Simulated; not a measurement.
# Spin waves in CaMn₂P₂

CaMn₂P₂ (space group P3̄m1, No. 164), a = 3.795 Å and c = 6.782 Å. Magnons computed with PBEsol, from exchange couplings between the atomic moments.

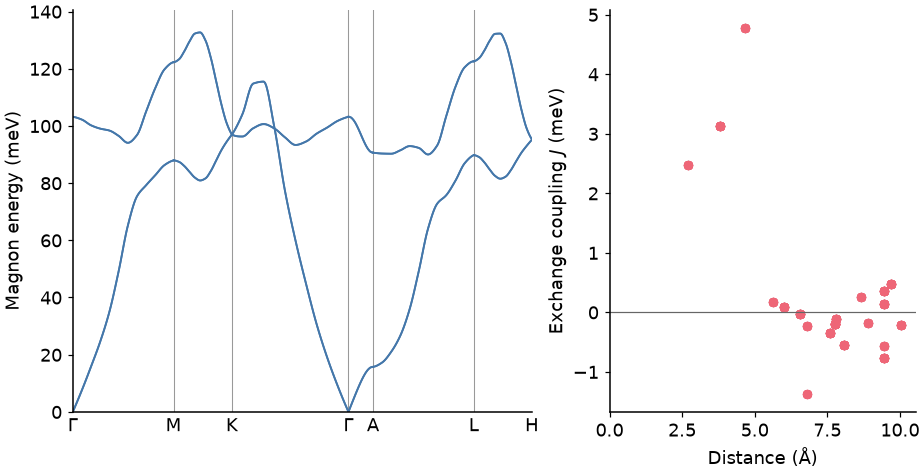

The order computed is antiferromagnetic, with moments of 1.87 μB on Mn. It is the lowest of the few orders that were tried for this material, which needn't be the order found in nature. Four branches, one for each magnetic atom of the cell and coinciding in pairs, reach up to 132.7 meV, between M and K, about 45 % of the way from M. From Γ towards M the energy starts out roughly in proportion to the wavevector, as it should in an antiferromagnet. The right-hand panel shows the strongest couplings. The largest, 4.8 meV between Mn atoms 4.66 Å apart, favours parallel moments. Energies are minus the sum of J e·e′ over all pairs, each counted twice, with unit vectors e. The energy of a magnon is set by couplings divided by the moment that turns. Here that is 2.0 μB an atom, more than the 1.9 μB inside the region counted as the atom: part of the spin density lies outside it. The path runs in the Brillouin zone of the magnetic cell, which is smaller than that of the crystal. The calculation is adiabatic: no gap from magnetic anisotropy, and no damping, which in a metal can wash out the upper branches.

Run time: 9.5 min on 4 threads of Intel Xeon Platinum 8488C (Sapphire Rapids), shared host (SCF, exchange couplings and bands, from a saved state, PBEsol, spin-polarised, CaMn2P2, 10 atoms, k-mesh 10×10×3, cutoff 420 eV). The earlier runs whose files it reads are not counted.
